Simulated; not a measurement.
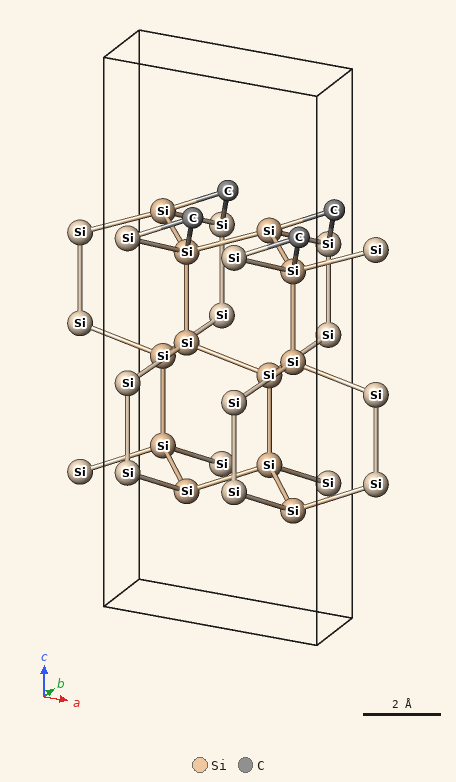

Figure 1. The starting structure (ball-and-stick view of the 2 × 1 repeat of the cell, with the vacuum cut short, seen slightly off an axis; neighbours outside the cell are drawn fainter). An atom can appear more than once, as a periodic image.

**Geometry relaxation, with input and output: Si₆C (part 1 of 3)**

- system: Si₆C (slab, 7 atoms in the cell)
- method: DFT PBE, scalar-relativistic, plane waves, PAW, PAW set soft_1, spin-polarised

The structure derives from a Materials Project entry. The input holds or restrains some coordinates. Forces given for the steps count only the free coordinates.

The input:
```yaml
crystal:
  lattice:
    - [3.8510821792, 0.0, 0.0]
    - [-1.9255410896, 3.3351349992, 0.0]
    - [0.0, 0.0, 22.5320432237]
  atoms:
    - { symbol: Si, position: [0.6666666667, 0.3333333333, 0.1775249568] }
    - { symbol: Si, position: [0.3333333333, 0.6666666667, 0.2130781102] }
    - { symbol: Si, position: [0.3333333333, 0.6666666667, 0.3187611767] }
    - { symbol: Si, position: [0.6666666667, 0.3333333333, 0.3526876136] }
    - { symbol: Si, position: [0.6666666667, 0.3333333333, 0.4598253394] }
    - { symbol: Si, position: [0.3333333333, 0.6666666667, 0.4896157492] }
    - { symbol: C, position: [0.8333333333, 1.0, 0.5145958245], spin: 2.0 }
basis:
  ecutwfc: 420
kpoints:
  mp_grid: { grid: [9, 9, 1] }
hamiltonian:
  xc: pbe
  pseudopotentials: { kind: paw, paw: { folder: soft_1 } }
scf:
  occupations: { method: gaussian, width: 0.05 }
output:
  forces: true
  eigenvalues: true
  populations: true
  write_density: true
  write_potential: true
  elf: true
  volumetric_format: npy
magnetization:
  spin_polarized: true
relax:
  adjacent_minimum: "off"
  f_tol: 0.025
  max_steps: 16
  constraints: [{ sites: [0, 1, 2, 3, 4, 5] }, { sites: [6], fix: xy }]
efield:
  axis: 3
  dipole_correction: true
  ramp_width: 0.04
```

Hardware: 1 thread of Arm Neoverse V1, 24 GiB of memory available, shared host.

Command:
```bash
dft run input.yaml --threads 1 --pin off --max-ram 3072MiB --backend cpu --events-out ev --progress --plain --runs-dir out
```

Output:
```
Engine: dft, aarch64-unknown-linux-gnu
Pseudopotentials: kind: paw
Pseudopotential: Si, paw, valence charge 4, recommended cutoff 420 eV (normal), [file]
Pseudopotential: C, paw, valence charge 4, recommended cutoff 420 eV (normal), [file]
Functional definition: PBE
  parameter kappa = 0.804
  parameter beta = 0.06672455060314922
  exchange = pbe_x(kappa = kappa, mu = beta*pi^2/3)
  correlation = pbe_c(beta = beta)
Crystal: 7 atoms, lattice volume = 289.399 Å³
Basis set: ecut = 420 eV, 5667 PW (Γ), exchange–correlation on 54×54×320 points (8 copies of the dense FFT grid, shifted against one another)
Bands: 22, of which v1, the nominal top of the filled ones, is band 14 counted from 1 (13 counted from 0)
Symmetry: 1 space group operations
k-points: 41 of 81 (time reversal used)
Non-local potential: Si, projectors of the file, l = 0: 2, l = 1: 2, l = 2: 1
Non-local potential: C, projectors of the file, l = 0: 2, l = 1: 2, l = 2: 1
PAW form: soft (Blöchl's): semilocal exchange-correlation on the pseudo side does not see the compensation charge
PAW one-centre angular grid: Si, 110 points (default); XC on 64 Gauss nodes
PAW one-centre angular grid: C, 110 points (default); XC on 64 Gauss nodes
Initial density: superposition of atomic densities (neutral atoms: chi_scale 0, normalization atom)
Starting moments: Σ|m| = 2 μB on 1 of 7 sites
Initial wavefunctions: pseudopotential atomic-orbital guess
Functional: x = pbe(κ = 0.804, μ = 0.2195149727645171), c = pbe(β = 0.06672455060314922)
SCF iter   1: F=—  HF=-4060.841387 eV  |F-HF|=—  |Δ(HF+E_count)|=         —  Δρ=3.29e-2 (↑1.59e-2 ↓3.29e-2)  dr2=1.89e1  dr2_m=5.59e-1  M=0.264 μB ∫|m|=0.905 μB  β_m=0.30  ethr=3.10e-3  p=0.000 e·Å  D=8.47e-9 V/Å  ΔV_dip=-0.00 eV  dr2_dipole=7.59e0  V_vac-E_F(+/−)=6.48/6.48 eV  ⟨swp⟩=11.5  Hψ=15092  notcnv=0  defer=7
efield: sawtooth ramp at fractional position 0.8261 (placed from the atoms, in the widest stretch of the axis that holds none; the zero of the levels goes with the place), width 0.0400; the density the first Hamiltonian is built on has a dipole p = 0.000 e·Å; the dipole correction subtracts the counter field D = 8.47e-9 V/Å, which shifts the + side's vacuum level by -0.00 eV against the − side's; the planar-averaged density in the ramp window peaks in size at 6.1e-8 e/Å³
preconditioner: auto → LDOS  [metal: Δε(μ)=0.021 eV  Ē_g=8.238 eV  σ=0.050 eV  W_gap=0.23  n_scr=12 (ndim 8)  ℏωp=11.6 eV  f_vac=0.479  D(μ)=3.10/eV (n_scr^D=8)]
spin=Collinear: LDOS preconditioning applied to the charge; magnetization (m = ρ↑ − ρ↓) channel mixes plain (no charge-response kernel on spin).
SCF iter   2: F=—  HF=-4060.241680 eV  |F-HF|=—  |Δ(HF+E_count)|=   6.00e-1  Δρ=2.28e-2 (↑1.06e-2 ↓2.28e-2)  dr2=9.96e0  dr2_m=3.06e-1  M=0.145 μB ∫|m|=0.817 μB  β_m=0.30  ethr=3.10e-3  p=0.005 e·Å  D=2.98e-3 V/Å  ΔV_dip=-0.07 eV  dr2_dipole=4.54e0  V_vac-E_F(+/−)=6.01/6.08 eV  ⟨swp⟩=2.9  Hψ=3759  notcnv=0  defer=172  κ⁻¹=1.0e0(r=1)
SCF iter   3: F=—  HF=-4059.774686 eV  |F-HF|=—  |Δ(HF+E_count)|=   4.67e-1  Δρ=1.28e-2 (↑1.28e-2 ↓6.27e-3)  dr2=1.34e0  dr2_m=1.65e-1  M=0.180 μB ∫|m|=0.762 μB  β_m=0.30  ethr=3.10e-3  p=-0.015 e·Å  D=-9.39e-3 V/Å  ΔV_dip=0.21 eV  dr2_dipole=3.80e-1  V_vac-E_F(+/−)=5.18/4.97 eV  ⟨swp⟩=3.6  Hψ=3747  notcnv=0  defer=171  κ⁻¹=3.7e-3(r=2)
SCF iter   4: F=—  HF=-4059.750762 eV  |F-HF|=—  |Δ(HF+E_count)|=   2.39e-2  Δρ=6.88e-3 (↑6.30e-3 ↓6.88e-3)  dr2=1.61e-1  dr2_m=1.04e-1  M=0.065 μB ∫|m|=0.763 μB  β_m=0.30  ethr=3.10e-3  p=-0.014 e·Å  D=-8.45e-3 V/Å  ΔV_dip=0.19 eV  dr2_dipole=7.86e-2  V_vac-E_F(+/−)=5.45/5.26 eV  ⟨swp⟩=2.2  Hψ=2823  notcnv=0  defer=187  κ⁻¹=6.0e-4(r=3)
SCF iter   5: F=—  HF=-4059.802609 eV  |F-HF|=—  |Δ(HF+E_count)|=   5.18e-2  Δρ=5.20e-3 (↑5.20e-3 ↓5.09e-3)  dr2=1.89e-2  dr2_m=6.91e-2  M=-0.016 μB ∫|m|=0.740 μB  β_m=0.30  ethr=5.73e-4  p=-0.030 e·Å  D=-1.85e-2 V/Å  ΔV_dip=0.42 eV  dr2_dipole=5.40e-5  V_vac-E_F(+/−)=5.47/5.05 eV  ⟨swp⟩=2.9  Hψ=2982  notcnv=0  defer=208  κ⁻¹=2.6e-5(r=4)
SCF iter   6: F=—  HF=-4059.834964 eV  |F-HF|=—  |Δ(HF+E_count)|=   3.24e-2  Δρ=4.50e-3 (↑4.50e-3 ↓3.96e-3)  dr2=1.08e-2  dr2_m=4.70e-2  M=-0.082 μB ∫|m|=0.725 μB  β_m=0.30  ethr=6.75e-5  p=-0.033 e·Å  D=-2.06e-2 V/Å  ΔV_dip=0.46 eV  dr2_dipole=4.14e-4  V_vac-E_F(+/−)=5.42/4.95 eV  ⟨swp⟩=2.3  Hψ=2743  notcnv=0  defer=208  κ⁻¹=2.1e-5(r=5)
SCF iter   7: F=—  HF=-4059.858067 eV  |F-HF|=—  |Δ(HF+E_count)|=   2.31e-2  Δρ=3.71e-3 (↑3.32e-3 ↓3.71e-3)  dr2=6.79e-3  dr2_m=3.24e-2  M=-0.139 μB ∫|m|=0.712 μB  β_m=0.30  ethr=3.86e-5  p=-0.039 e·Å  D=-2.46e-2 V/Å  ΔV_dip=0.56 eV  dr2_dipole=4.05e-3  V_vac-E_F(+/−)=5.44/4.89 eV  ⟨swp⟩=1.5  Hψ=2511  notcnv=0  defer=208  κ⁻¹=4.2e-6(r=6)
SCF iter   8: F=—  HF=-4059.874945 eV  |F-HF|=—  |Δ(HF+E_count)|=   1.69e-2  Δρ=2.95e-3 (↑2.91e-3 ↓2.95e-3)  dr2=3.94e-4  dr2_m=2.27e-2  M=-0.186 μB ∫|m|=0.698 μB  β_m=0.30  ethr=2.43e-5  p=-0.045 e·Å  D=-2.84e-2 V/Å  ΔV_dip=0.64 eV  dr2_dipole=2.16e-4  V_vac-E_F(+/−)=5.45/4.81 eV  ⟨swp⟩=2.4  Hψ=2610  notcnv=0  defer=208
Mixer restart at iter 8: flushing history
spin-set hold released at iteration 8 (site moments contracting): the magnetisation degrees of freedom join the quasi-Newton model from the next iteration; the mixer history was flushed
SCF iter   9: F=—  HF=-4059.887098 eV  |F-HF|=—  |Δ(HF+E_count)|=   1.22e-2  Δρ=2.47e-3 (↑2.41e-3 ↓2.47e-3)  dr2=4.24e-4  dr2_m=1.58e-2  M=-0.221 μB ∫|m|=0.688 μB  β_m=0.44  ethr=1.41e-6  p=-0.046 e·Å  D=-2.87e-2 V/Å  ΔV_dip=0.65 eV  dr2_dipole=2.56e-4  V_vac-E_F(+/−)=5.45/4.80 eV  ⟨swp⟩=3.5  Hψ=3401  notcnv=0  defer=208
density mixer auto → msr1: a metal under ldos (density of states about μ 0.80 of a free-electron gas's, 12 screened modes)
SCF iter  10: F=—  HF=-4059.913598 eV  |F-HF|=—  |Δ(HF+E_count)|=   2.65e-2  Δρ=9.39e-4 (↑9.39e-4 ↓8.90e-4)  dr2=2.76e-3  dr2_m=2.17e-3  M=-0.357 μB ∫|m|=0.689 μB  β_m=0.82  ethr=1.41e-6  p=-0.048 e·Å  D=-3.02e-2 V/Å  ΔV_dip=0.68 eV  dr2_dipole=1.38e-3  V_vac-E_F(+/−)=5.45/4.77 eV  ⟨swp⟩=3.7  Hψ=4501  notcnv=0  defer=208
SCF iter  11: F=—  HF=-4059.920120 eV  |F-HF|=—  |Δ(HF+E_count)|=   6.52e-3  Δρ=7.09e-4 (↑7.09e-4 ↓4.71e-4)  dr2=1.20e-2  dr2_m=7.47e-4  M=-0.471 μB ∫|m|=0.725 μB  β_m=0.91  ethr=1.41e-6  p=-0.049 e·Å  D=-3.08e-2 V/Å  ΔV_dip=0.69 eV  dr2_dipole=6.03e-3  V_vac-E_F(+/−)=5.45/4.75 eV  ⟨swp⟩=3.6  Hψ=4493  notcnv=0  defer=200  recentre
SCF iter  12: F=-4059.901324 eV  HF=-4059.922274 eV  |F-HF|=2.10e-2  |Δ(HF+E_count)|=   2.15e-3  Δρ=8.34e-4 (↑8.34e-4 ↓5.88e-4)  dr2=1.64e-2  dr2_m=1.02e-3  M=-0.533 μB ∫|m|=0.757 μB  β_m=0.96  ethr=1.41e-6  p=-0.050 e·Å  D=-3.13e-2 V/Å  ΔV_dip=0.71 eV  dr2_dipole=8.08e-3  V_vac-E_F(+/−)=5.45/4.74 eV  ⟨swp⟩=3.7  Hψ=3866  notcnv=0  defer=197
SCF iter  13: F=-4059.901143 eV  HF=-4059.923724 eV  |F-HF|=2.26e-2  |Δ(HF+E_count)|=   1.45e-3  Δρ=8.83e-4 (↑8.83e-4 ↓7.20e-4)  dr2=1.81e-2  dr2_m=1.36e-3  M=-0.590 μB ∫|m|=0.800 μB  β_m=0.98  ethr=1.41e-6  p=-0.051 e·Å  D=-3.21e-2 V/Å  ΔV_dip=0.72 eV  dr2_dipole=8.09e-3  V_vac-E_F(+/−)=5.46/4.74 eV  ⟨swp⟩=3.3  Hψ=3343  notcnv=0  defer=197
SCF iter  14: F=-4059.911332 eV  HF=-4059.925026 eV  |F-HF|=1.37e-2  |Δ(HF+E_count)|=   1.30e-3  Δρ=6.66e-4 (↑6.66e-4 ↓4.43e-4)  dr2=1.04e-2  dr2_m=6.60e-4  M=-0.599 μB ∫|m|=0.818 μB  β_m=0.99  ethr=1.41e-6  p=-0.050 e·Å  D=-3.16e-2 V/Å  ΔV_dip=0.71 eV  dr2_dipole=5.41e-3  V_vac-E_F(+/−)=5.45/4.74 eV  ⟨swp⟩=2.1  Hψ=2856  notcnv=0  defer=196
SCF iter  15: F=-4059.917276 eV  HF=-4059.924800 eV  |F-HF|=7.52e-3  |Δ(HF+E_count)|=   2.26e-4  Δρ=5.25e-4 (↑5.25e-4 ↓3.87e-4)  dr2=6.17e-3  dr2_m=4.54e-4  M=-0.572 μB ∫|m|=0.814 μB  β_m=0.99  ethr=1.41e-6  p=-0.050 e·Å  D=-3.14e-2 V/Å  ΔV_dip=0.71 eV  dr2_dipole=2.99e-3  V_vac-E_F(+/−)=5.46/4.75 eV  ⟨swp⟩=2.1  Hψ=2848  notcnv=0  defer=194
SCF iter  16: F=-4059.925409 eV  HF=-4059.927641 eV  |F-HF|=2.23e-3  |Δ(HF+E_count)|=   2.84e-3  Δρ=1.67e-4 (↑1.46e-4 ↓1.67e-4)  dr2=1.52e-3  dr2_m=3.30e-5  M=-0.657 μB ∫|m|=0.889 μB  β_m=0.92  ethr=1.41e-6  p=-0.050 e·Å  D=-3.15e-2 V/Å  ΔV_dip=0.71 eV  dr2_dipole=8.80e-4  V_vac-E_F(+/−)=5.46/4.75 eV  ⟨swp⟩=3.1  Hψ=3862  notcnv=0  defer=199
SCF iter  17: F=-4059.925859 eV  HF=-4059.927444 eV  |F-HF|=1.58e-3  |Δ(HF+E_count)|=   1.98e-4  Δρ=1.89e-4 (↑1.89e-4 ↓1.60e-4)  dr2=1.20e-3  dr2_m=6.09e-5  M=-0.644 μB ∫|m|=0.879 μB  β_m=0.96  ethr=1.41e-6  p=-0.051 e·Å  D=-3.18e-2 V/Å  ΔV_dip=0.72 eV  dr2_dipole=6.11e-4  V_vac-E_F(+/−)=5.46/4.75 eV  ⟨swp⟩=2.6  Hψ=2799  notcnv=0  defer=195
SCF iter  18: F=-4059.927642 eV  HF=-4059.927613 eV  |F-HF|=2.87e-5  |Δ(HF+E_count)|=   1.70e-4  Δρ=7.93e-5 (↑7.93e-5 ↓7.88e-5)  dr2=1.39e-5  dr2_m=1.47e-5  M=-0.679 μB ∫|m|=0.903 μB  β_m=0.98  ethr=1.41e-6  p=-0.052 e·Å  D=-3.23e-2 V/Å  ΔV_dip=0.73 eV  dr2_dipole=1.37e-6  V_vac-E_F(+/−)=5.47/4.74 eV  ⟨swp⟩=2.6  Hψ=2869  notcnv=0  defer=195
SCF iter  19: F=-4059.927603 eV  HF=-4059.927547 eV  |F-HF|=5.64e-5  |Δ(HF+E_count)|=   6.63e-5  Δρ=1.02e-4 (↑1.01e-4 ↓1.02e-4)  dr2=1.99e-5  dr2_m=2.46e-5  M=-0.656 μB ∫|m|=0.879 μB  β_m=0.98  ethr=4.95e-8  p=-0.052 e·Å  D=-3.25e-2 V/Å  ΔV_dip=0.73 eV  dr2_dipole=1.18e-6  V_vac-E_F(+/−)=5.47/4.74 eV  ⟨swp⟩=26.1  Hψ=25508  notcnv=0
SCF iter  20: F=-4059.927683 eV  HF=-4059.927683 eV  |F-HF|=1.10e-7  |Δ(HF+E_count)|=   1.36e-4  Δρ=1.10e-5 (↑8.98e-6 ↓1.10e-5)  dr2=4.48e-7  dr2_m=1.92e-7  M=-0.672 μB ∫|m|=0.892 μB  β_m=0.94  ethr=4.95e-8  p=-0.052 e·Å  D=-3.24e-2 V/Å  ΔV_dip=0.73 eV  dr2_dipole=4.15e-9  V_vac-E_F(+/−)=5.47/4.74 eV  ⟨swp⟩=15.6  Hψ=19806  notcnv=0
SCF iter  21: F=-4059.927683 eV  HF=-4059.927683 eV  |F-HF|=4.20e-8  |Δ(HF+E_count)|=   5.43e-7  Δρ=4.47e-6 (↑4.47e-6 ↓2.84e-6)  dr2=6.01e-8  dr2_m=2.57e-8  M=-0.672 μB ∫|m|=0.892 μB  ethr=1.60e-9  p=-0.052 e·Å  D=-3.24e-2 V/Å  ΔV_dip=0.73 eV  dr2_dipole=2.45e-9  V_vac-E_F(+/−)=5.47/4.74 eV  ⟨swp⟩=12.8  Hψ=15423  notcnv=0
at 3 of the mixer's solves, the last at iteration 13, it left a direction of its history that read negative out of its fit and stepped the other way along it
SCF 1 converged in 21 iterations: F = -4059.927683 eV  dr2 = 6.01e-8
  greatest PAW one-centre occupation: 0.714 electrons in one spin orbital (limit 2), on the C atom at site 6 (counted from 0), in its partial waves of l = 0
relax step   1: F+E_penalty+E_count = -4059.92768327 eV  Δ(F+E_penalty+E_count) = +0.000e0 eV  max|allowed force component| = 6.823e-1 eV/Å  Δτ_max = 0.0000 Å  (21 SCF iters, dr2 threshold 1.56e-5 eV, accepted)
Initial density: handed on by an earlier stage of this run
Starting moments: Σ|m| = 2 μB on 1 of 7 sites; this step starts from the density that it was given
Initial wavefunctions: those handed on with the density
iter 1 solved again at ethr=9.53e-5 eV; its pass at ethr=3.10e-3 eV (dr2=2.67e-2 eV) is discarded
```
